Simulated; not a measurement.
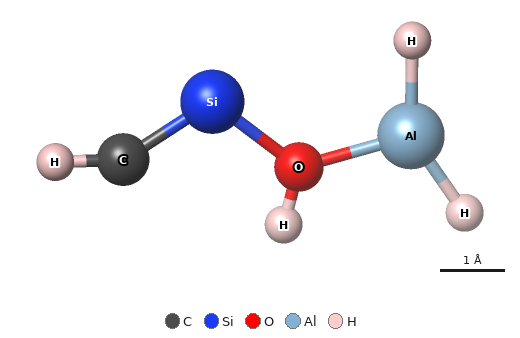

*The structure (ball-and-stick view, seen at a tilt). Sticks mark near contacts.*

CH4AlOSi (charge +1): single-point calculation

System: CH4AlOSi, charge +1, SMILES C#[Si][OH+][AlH2].
Method: RKS PBE-D4/def2-TZVPP.

The geometry is a minimum found at another level. The geometry comes from this level: PBE0-D4/def2-TZVP.

The program's output
```
Functional definition: PBE
  name "PBE"
  cite "Perdew, Burke & Ernzerhof, Phys. Rev. Lett. 77, 3865 (1996) doi:10.1103/PhysRevLett.77.3865"
  parent pbe
  parameter kappa = 0.804
  parameter beta = 0.06672455060314922
  exchange = pbe_x(kappa = kappa, mu = beta*pi^2/3)
  correlation = pbe_c(beta = beta)
1124 factors; their error is unknown
mean field evaluation 1: about -17564.2501 eV, gradient 1.3e2 eV
mean field evaluation 2: about -17362.1691 eV, gradient 2.3e2 eV
mean field evaluation 4: about -17445.5893 eV, gradient 1.5e2 eV
mean field evaluation 8: about -17603.7251 eV, gradient 1.8e-1 eV
mean field -17603.70006669 eV, -646.9240452344 hartree, gradient 1.7e-5 eV, S^2 0.000000; 0 other end points of the search recorded, 0 dependent functions left out
reference -17603.70011226 eV, -646.9240469092 hartree; 22, 22 occupied and 180, 180 virtual orbitals, 1124 factors
Total energy: -17603.84892140 eV, -646.9295155439 hartree
```

The run was set up as follows.

Input
```yaml
crystal:
  periodic: [false, false, false]
  atoms:
    - {symbol: C, position_ang: [-0.114556, 2.507435, -0.460567]}
    - {symbol: Si, position_ang: [-0.429796, 0.927986, -0.961227]}
    - {symbol: O, position_ang: [0.137188, -0.197205, 0.296685]}
    - {symbol: Al, position_ang: [0.037292, -2.041852, 0.261472]}
    - {symbol: H, position_ang: [-0.173236, 3.567903, -0.675844]}
    - {symbol: H, position_ang: [0.534967, 0.233474, 1.068340]}
    - {symbol: H, position_ang: [-0.645136, -2.381530, -1.099062]}
    - {symbol: H, position_ang: [0.653277, -2.616213, 1.570204]}
basis:
  gaussian: {orbitals: def2-TZVPP}
total_charge: 1
hamiltonian: {xc: pbe, dispersion: d4}
```

Command:
```bash
dft run in.yaml --threads 2 --pin off --events-out ev --progress --plain --max-ram 4352MiB
```

Key numbers

```csv
quantity,value
outcome,converged
total energy,−17603.8489 eV
mean-field energy,−17603.7001 eV
dispersion energy,−0.1488 eV
SCF solution under orbital rotations,stable
hardware,"2 threads of Intel Xeon, 11 GiB of memory available, shared host"
wall time,2.4 s (CPU time 4.4 s)
peak memory,0.24 GiB
```
